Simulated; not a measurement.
# Neighbours in LaFeO₃, shell by shell

LaFeO₃, tetragonal, space group I4/mcm (No. 140), with a = 5.373 Å and c = 7.706 Å. The picture shows the structure after relaxing cell and atoms with PBEsol.

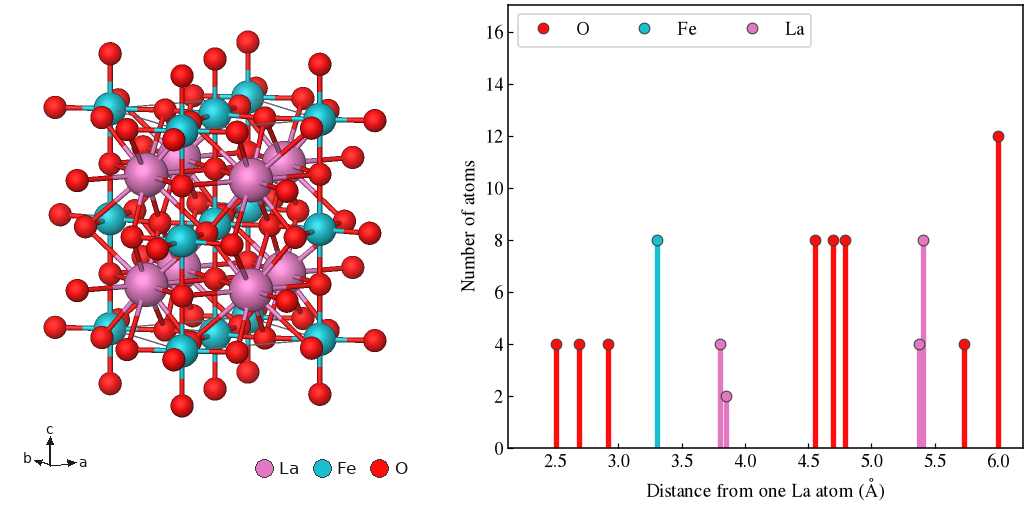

Counting outward from one La, the atoms come in shells: 4 O at 2.51 Å, 4 O at 2.69 Å, 4 O at 2.92 Å and 8 Fe at 3.31 Å. A pair distribution function has its peaks at these distances, each broadened by the atoms' motion. The nearest other La atoms lie 3.80 Å away, 1.52 times as far as the first shell.

| distance (Å) | element | atoms |
| --- | --- | --- |
| 2.506 | O | 4 |
| 2.686 | O | 4 |
| 2.921 | O | 4 |
| 3.306 | Fe | 8 |
| 3.799 | La | 4 |
| 3.853 | La | 2 |
| 4.551 | O | 8 |
| 4.697 | O | 8 |
| 4.792 | O | 8 |
| 5.373 | La | 4 |
| 5.411 | La | 8 |
| 5.735 | O | 4 |
| 6.004 | O | 12 |

Run time: 3.8 min on 4 threads of Arm Neoverse V2, shared host (cell relaxation, PBEsol, spin-polarised, LaFeO3, 10 atoms, k-mesh 10×10×10, cutoff 420 eV).
